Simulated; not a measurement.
# Field-gradient calculation, with input and output: WS₂

- system: WS₂ (P1, 3 atoms in the cell)
- method: DFT, PBEsol, PAW with the program's default frozen-core files, scalar-relativistic, no spin polarisation

The structure derives from an entry of the Crystallography Open Database. It belongs to a series of runs on one base structure; here: equal xy, yz and zx shear strains of -2 %, PAW files. Figures and captions count atoms from 1; the log counts them from 0 in places.

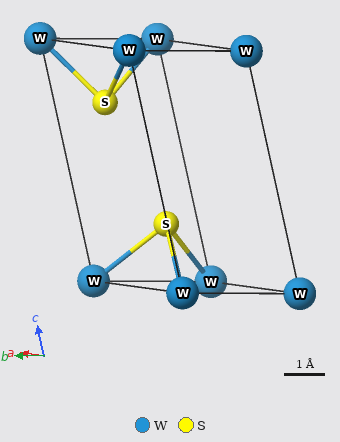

*The input geometry (ball-and-stick view of the reduced cell, seen at an oblique angle). An atom can appear more than once, as a periodic image.*

Near neighbours in the periodic cell (some may lie outside the picture): W has 6 S at 2.35 to 2.44 Å; S has 3 W at 2.35 to 2.44 Å.

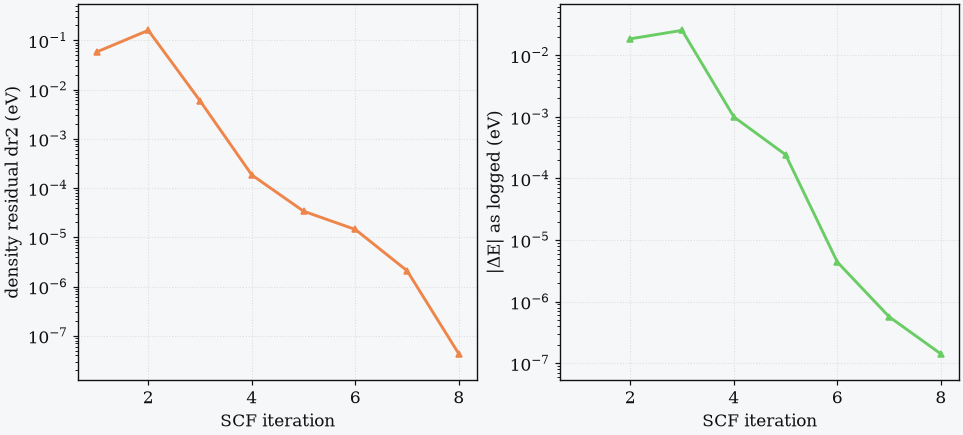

*Convergence of the self-consistent field: density residual dr2 and size of the energy change against the SCF iteration.*

The residual comes down, with one marked jump up, by a factor of about 3, at step 2.

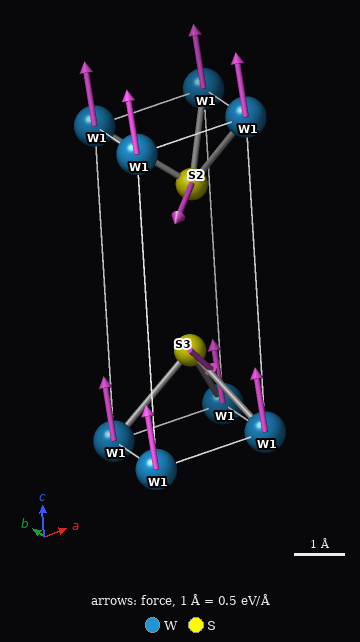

*Forces on the atoms as pink arrows (ball-and-stick view of the reduced cell, seen slightly off an axis; atoms are numbered from 1 in the order of the input).*

The largest act on W1 (0.67 eV/Å); S2 (0.61 eV/Å); S3 (0.52 eV/Å). The geometry is not a stationary point of this energy.

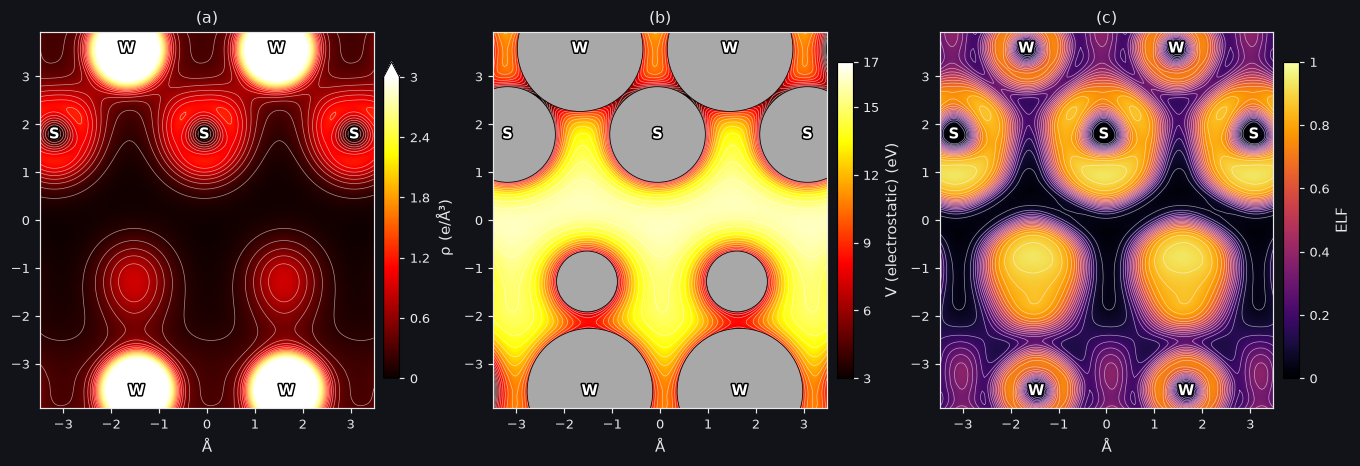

*(a) valence electron density; (b) electrostatic potential energy of an electron; (c) electron localisation function on the (011̄) plane of the conventional cell. Grey discs, where drawn, cover atomic cores.*

W–S (2.35 Å): the density is about 0.7 e/Å³ at the midpoint; the ELF is about 0.50 at the midpoint. W–S (2.41 Å): ρ is about 0.62 e/Å³ halfway; the ELF is about 0.50 at the midpoint. W–S (2.41 Å): ρ at the midpoint is about 0.62 e/Å³; the ELF is about 0.50 at the midpoint. Away from the nuclei the density in this plane falls to 0.03 e/Å³ at its lowest. The strong features right at W lie inside the PAW spheres (semicore, d or f shells) and say nothing about bonding. Outside the cores the potential energy rises away from the atoms and is highest about 1.9 Å from the nearest atoms; outside the discs it spans about 13 eV, and its zero is arbitrary. In a PAW calculation such maps are meaningful between the atoms, not at the nuclei.

These pictures come from the run below.

The input:
```yaml
crystal:
  lattice:
    - [1.5082507213, 0.8342129931, 6.1384236332]
    - [-1.6497500473, 0.8657930007, 6.1700036409]
    - [-0.0434005741, -1.8849058938, 6.1815627259]
  atoms:
    - { symbol: W, position: [0.0, 0.0, 0.0] }
    - { symbol: S, position: [0.7503, 0.7503, 0.7503] }
    - { symbol: S, position: [0.581, 0.581, 0.581] }
kpoints:
  mp_grid: { grid: [15, 15, 15] }
scf:
  occupations: { method: fermi_dirac, width: 0.03 }
hamiltonian:
  xc: pbesol
  pseudopotentials: { kind: paw }
output:
  forces: true
  stress: true
  eigenvalues: true
  efg: { contact_densities: true }
  write_density: true
  write_potential: true
  elf: true
  volumetric_format: npy
```

Command:
```bash
dft run input.yaml --threads 1 --pin off --max-ram 4096MiB --backend cpu --events-out ev --progress --plain --runs-dir out
```

Output:
```
basis.fft_grid_basis auto: the FFT boxes are laid along the combinations [[1, -1, 0], [1, 0, 0], [-1, 0, 1]] of the cell's own vectors, 3.158, 6.376 and 3.131 Å long. The dense box has 24×45×24 points. Along the cell's own vectors, as sized, it would have 45×45×45, 3.52 times as many. basis.fft_grid_basis: typed keeps the cell's own vectors: state it where this run's energies or levels are differenced outside the engine with another run's, or held beside a run that keeps those vectors. Those combinations have planes normal to reciprocal vector 3, as the cell's own vectors have. Each planar average written beside output.write_density, output.write_potential has a row for each plane of the box: 24. The volumetric files lie along those combinations, not along the cell's own vectors: a cube or XSF file states them, and fields.json those of NumPy files.
W: output.efg is read without spin–orbit coupling, which moves field gradients at and beside such atoms by some per cent and up to a factor of two; PAW files take it under magnetization.noncollinear and magnetization.spin_orbit
Engine: dft, aarch64-unknown-linux-gnu
Pseudopotentials: kind: paw
Pseudopotential: W, paw, valence charge 14, recommended cutoff 420 eV (normal), W.paw
Pseudopotential: S, paw, valence charge 6, recommended cutoff 420 eV (normal), S.paw
Functional definition: PBEsol
  exchange = pbesol_x
  correlation = pbesol_c
Crystal: 3 atoms, lattice volume = 53.216 Å³
Basis set: ecut = 420 eV, 1029 PW (Γ), FFT grids on a1−a2, a1, −a1+a3, exchange–correlation on 48×90×48 points (8 copies of the dense FFT grid, shifted against one another)
Bands: 17, of which v1, the nominal top of the filled ones, is band 13 counted from 1 (12 counted from 0)
Symmetry: 1 space group operations
Space group: P1 (ITA 1), of the structure as read, at distance tolerance 3.8e-5 Å
k-points: 1688 of 3375 (time reversal used)
Non-local potential: W, projectors of the file, l = 0: 3, l = 1: 2, l = 2: 2, l = 3: 1
Non-local potential: S, projectors of the file, l = 0: 2, l = 1: 2, l = 2: 2
PAW form: soft (Blöchl's): semilocal exchange-correlation on the pseudo side does not see the compensation charge
PAW frozen core: W, regenerated for the run's functional, and the local potential with it (the file was generated under x = pbe(κ = 0.804, μ = 0.2195149727645171), c = pbe(β = 0.06672455060314922))
PAW frozen core: S, regenerated for the run's functional, and the local potential with it (the file was generated under x = pbe(κ = 0.804, μ = 0.2195149727645171), c = pbe(β = 0.06672455060314922))
PAW one-centre angular grid: W, 590 points (default); XC on 64 Gauss nodes
PAW one-centre angular grid: S, 110 points (default); XC on 64 Gauss nodes
Initial density: superposition of atomic densities (neutral atoms: chi_scale 0, normalization atom), corrected by the library's trained network
Initial wavefunctions: pseudopotential atomic-orbital guess
Functional: x = pbesol(κ = 0.804, μ = 0.12345679012345678), c = pbesol(β = 0.046)
SCF iter   1: F=—  HF=-12029.042921 eV  |F-HF|=—  |Δ(HF+E_count)|=         —  Δρ=8.30e-3  dr2=5.77e-2  ethr=1.77e-3  ⟨swp⟩=6.0  Hψ=169820  notcnv=0
preconditioner: auto → none  [insulator: Δε(μ)=1.000 eV  Ē_g=8.786 eV  σ=0.030 eV  W_gap=1.00  n_scr=16 (ndim 8)  ℏωp=21.6 eV  f_vac=0.016  D(μ)=0.00/eV (n_scr^D=0)  ε∞_Penn≈7.0]
SCF iter   2: F=—  HF=-12029.061440 eV  |F-HF|=—  |Δ(HF+E_count)|=   1.85e-2  Δρ=9.30e-3  dr2=1.59e-1  ethr=2.22e-4  ⟨swp⟩=3.3  Hψ=67378  notcnv=0  recentre
SCF iter   3: F=—  HF=-12029.036020 eV  |F-HF|=—  |Δ(HF+E_count)|=   2.54e-2  Δρ=3.61e-3  dr2=5.89e-3  ethr=2.22e-4  ⟨swp⟩=3.0  Hψ=50631  notcnv=0
SCF iter   4: F=—  HF=-12029.037023 eV  |F-HF|=—  |Δ(HF+E_count)|=   1.00e-3  Δρ=1.03e-3  dr2=1.84e-4  ethr=2.27e-5  ⟨swp⟩=2.3  Hψ=48108  notcnv=0
SCF iter   5: F=—  HF=-12029.037267 eV  |F-HF|=—  |Δ(HF+E_count)|=   2.43e-4  Δρ=2.45e-4  dr2=3.38e-5  ethr=7.09e-7  ⟨swp⟩=2.0  Hψ=41185  notcnv=0
SCF iter   6: F=—  HF=-12029.037262 eV  |F-HF|=—  |Δ(HF+E_count)|=   4.39e-6  Δρ=1.16e-4  dr2=1.44e-5  ethr=1.30e-7  ⟨swp⟩=2.0  Hψ=41994  notcnv=0
SCF iter   7: F=—  HF=-12029.037262 eV  |F-HF|=—  |Δ(HF+E_count)|=   5.69e-7  Δρ=4.73e-5  dr2=2.09e-6  ethr=5.54e-8  ⟨swp⟩=1.3  Hψ=31297  notcnv=0
SCF iter   8: F=-12029.037262 eV  HF=-12029.037262 eV  |F-HF|=5.85e-9  |Δ(HF+E_count)|=   1.42e-7  Δρ=9.31e-6  dr2=4.29e-8  ethr=3.85e-10  ⟨swp⟩=8.2  Hψ=210139  notcnv=0
SCF 1 converged in 8 iterations: F = -12029.037262 eV  dr2 = 4.29e-8
  greatest PAW one-centre occupation: 1.000 electrons in one spin orbital (limit 2), on the W atom at site 0 (counted from 0), in its partial waves of l = 0
SCF converged after 8 iterations
Free energy (F): -12029.037262 eV
Harris-Foulkes:  -12029.037262 eV  (|F-HF|=5.85e-9)
Internal energy: -12029.037262 eV  (E = F + TS)
E sigma→0 (E₀):  -12029.037262 eV
Fermi energy:    12.129206 eV
--- Per-component energies (eV) ---
  E_band       = -188.892866
  E_kinetic    = 666.721076
  E_local      = -1759.229176  (includes V_loc(G=0)·N_el)
  E_nonlocal   = 60.369531
  E_hartree    = 697.830396
  E_xc         = -458.704031
  E_vxc        = -415.002907  (∫ρ·V_xc dr)
  E_paw        = -9604.518280  (= ΣΔE_a)
  E_vpaw       = -137.411617  (= ΣTr[D̂ρ^β])
  E_aug_tail   = -0.000064  (compensation charges beyond the density's cutoff)
  E_ewald      = -1631.852404
  E_core_change = 0.345691  (= ΣΔE_core)
  E_smearing   = -0.000000  (= −TS)
  E_closure    = 0.000000  (closes the sum)
  Σ components = -12029.037262   (vs F -12029.037262, Δ=0.00e0)
--- Forces (eV/Å), atoms counted from 1 ---
  atom   1  W     -0.20450439    -0.03279113    -0.63312844
  atom   2  S      0.42541011     0.33285599     0.27498849
  atom   3  S     -0.22090362    -0.30006129     0.35828992
  max |Σ_I F_I| component: 1.50e-4 eV/Å
--- Stress (GPa, compression-positive) ---
       -0.616989       2.255154       3.298146
        2.255154      -0.846059       3.153930
        3.298146       3.153930       0.309248
  P = ⅓ Tr σ = -0.3846 GPa (-3.846 kbar)
--- PAW observables at the nuclei: V_zz in 10²¹ V/m², potentials from the cell's mean, atoms counted from 1 ---
  atom   1  W  V_zz =   -18.821474   η = 0.2208   by run symmetry: allowed
            electrostatic potential = -14806.128669 V   contact ρ = 8810861.475827 e/Å³
  atom   2  S  V_zz =    -5.068926   η = 0.1550   by run symmetry: allowed
            electrostatic potential = -1638.484106 V   contact ρ = 19703.260235 e/Å³
  atom   3  S  V_zz =    -4.234382   η = 0.1040   by run symmetry: allowed
            electrostatic potential = -1638.451063 V   contact ρ = 19703.814580 e/Å³
--- Band table (eV; the first three rows and the last of 1688) ---
  k-point 0: bands = ["-62.8802", "-27.1883", "-27.0171", "-26.9858", "-4.0152", "-1.9965", "3.9579", "7.9748", "8.2188", "9.3157", "9.3915", "10.1016", "10.4419", "13.7532", "13.8731", "14.0889", "14.3523"]
  k-point 1: bands = ["-62.8794", "-27.1854", "-27.0270", "-26.9959", "-3.9380", "-1.9737", "4.0523", "7.8602", "8.2065", "9.0304", "9.2351", "10.2131", "10.4783", "13.7813", "13.8747", "13.9063", "14.2866"]
  k-point 2: bands = ["-62.8770", "-27.1770", "-27.0655", "-27.0140", "-3.7134", "-1.9074", "4.3201", "7.3909", "8.3341", "8.4746", "8.9379", "10.2165", "10.4786", "13.3769", "13.8088", "13.9773", "14.4134"]
  k-point 1687: bands = ["-62.8602", "-27.3625", "-27.1175", "-27.1065", "-1.6955", "-1.3631", "4.3403", "5.7220", "6.4375", "7.3791", "9.0177", "9.7151", "10.0051", "13.9218", "14.2343", "15.1640", "15.4725"]
```

File rho_z.tsv:
```
# z_ang	rho[e/angstrom^3]
# format = dft-planar-average/11
# lattice	1.508250721	0.834212993	6.138423633
# lattice	-1.649750047	0.865793001	6.170003641
# lattice	-0.043400574	-1.884905894	6.181562726
# sites	3
# site	74	0.000000000	0.000000000	0.000000000
# site	16	-0.138730395	-0.138730395	13.873039497
# site	16	-0.107426842	-0.107426842	10.742684190
0.000000	6.919536e-1
0.269279	6.502693e-1
0.538558	5.974481e-1
0.807837	5.297997e-1
1.077116	4.506266e-1
1.346396	3.731365e-1
1.615675	3.134470e-1
1.884954	2.812329e-1
2.154233	2.762214e-1
2.423512	2.905830e-1
2.692791	3.143223e-1
2.962070	3.405423e-1
3.231349	3.665125e-1
3.500628	3.917926e-1
3.769907	4.165989e-1
4.039187	4.415224e-1
4.308466	4.693913e-1
4.577745	5.057333e-1
4.847024	5.549595e-1
5.116303	6.152826e-1
5.385582	6.758167e-1
5.654861	7.199758e-1
5.924140	7.356395e-1
6.193419	7.230671e-1
```

File v_z.tsv:
```
# z_ang	v_es[eV]	v_tot[eV]
# format = dft-planar-average/11
# xc	pbesol
# density_cutoff_ev	1680
# datasets	W=:simpson_from_first_knot:soft:shift=-887417	S=:simpson_from_first_knot:soft:shift=-322627
# lattice	1.508250721	0.834212993	6.138423633
# lattice	-1.649750047	0.865793001	6.170003641
# lattice	-0.043400574	-1.884905894	6.181562726
# sites	3
# site	74	0.000000000	0.000000000	0.000000000
# site	16	-0.138730395	-0.138730395	13.873039497
# site	16	-0.107426842	-0.107426842	10.742684190
0.000000	3.334297e0	-8.484117e0
0.269279	4.350056e0	-7.056804e0
0.538558	5.391620e0	-5.573217e0
0.807837	6.451378e0	-4.078414e0
1.077116	7.542816e0	-2.592853e0
1.346396	8.607917e0	-1.207513e0
1.615675	9.520605e0	-9.147783e-2
1.884954	1.008860e1	5.258844e-1
2.154233	1.016846e1	5.013669e-1
2.423512	9.776193e0	-1.210919e-1
2.692791	9.071207e0	-1.153866e0
2.962070	8.173022e0	-2.448495e0
3.231349	7.108644e0	-3.931541e0
3.500628	5.948150e0	-5.476728e0
3.769907	4.828971e0	-6.923493e0
4.039187	3.854035e0	-8.184522e0
4.308466	3.003954e0	-9.285428e0
4.577745	2.262162e0	-1.023277e1
4.847024	1.702315e0	-1.095232e1
5.116303	1.394999e0	-1.136268e1
5.385582	1.326709e0	-1.143941e1
5.654861	1.457821e0	-1.119915e1
5.924140	1.810510e0	-1.063945e1
6.193419	2.444168e0	-9.725127e0
```

Results in brief:

| quantity | value |
| --- | --- |
| outcome | converged |
| space group (tolerance 0.01 Å) | P1 (1) |
| electrons treated | 26 |
| free energy | −12029.0373 eV |
| Fermi energy | 12.129 eV |
| pressure | −0.38 GPa |
| field gradient V_zz (10²¹ V/m²) | W −18.82, S −5.07, S −4.23 |
| largest force (length of the vector) | 0.666 eV/Å |
| hardware | 1 thread of Arm Neoverse V2, 112 GiB of memory available, shared host |
| wall time | 3.1 min |
| peak memory | 1.6 GiB |

Notes:

The program warns: the field gradients leave out spin–orbit coupling. Spin–orbit coupling is left out, which matters for W.
